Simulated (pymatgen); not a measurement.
# X-ray and neutron powder patterns of ZnIn₂S₄

ZnIn₂S₄, cubic, space group Fd3̄m (No. 227); a = 10.590 Å. Both patterns were computed from this one structure by kinematic theory, for Cu Kα radiation (1.5418 Å) and neutrons of 1.1545 Å (nuclear scattering alone). The axis d doesn’t depend on the wavelength, so lines of the same planes stand at the same place.

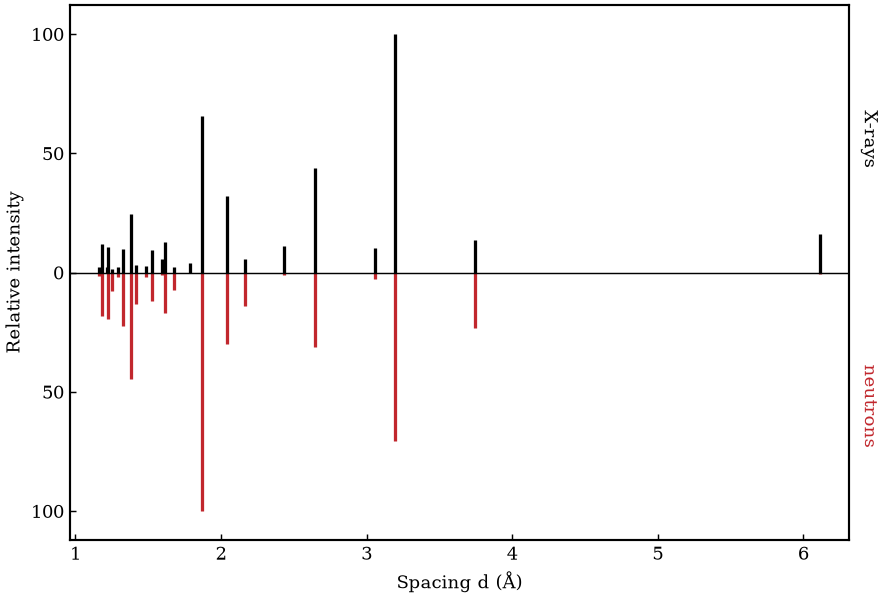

In the range that both cover, (311) (d = 3.193 Å) is the strongest line with X-rays and (440) (d = 1.872 Å) with neutrons. (440) goes from 66 % with X-rays to 100 % with neutrons. (311) goes from 100 % with X-rays to 71 % with neutrons. X-rays scatter from electrons, so In with 49 of them outweighs S with 16, and the atoms' scattering falls off towards small d. Neutrons scatter from nuclei, without such a fall-off, and with scattering lengths that have nothing to do with the number of electrons: 4.1 fm for In, 5.7 fm for Zn and 2.8 fm for S. The X-ray pattern was computed with the atoms at rest, the neutron pattern with B factors of 0.7 to 1.2 Å². Both patterns are scaled to their strongest line in the range shown; lines under about 0.5 % are missing.

Measured cost of the runs behind these results (pymatgen, ZnIn2S4), all on 1 thread of Arm Neoverse V1, shared host:

| run | wall time |
| --- | --- |
| X-ray powder pattern | 1.6 s |
| neutron powder pattern | 1.5 s |
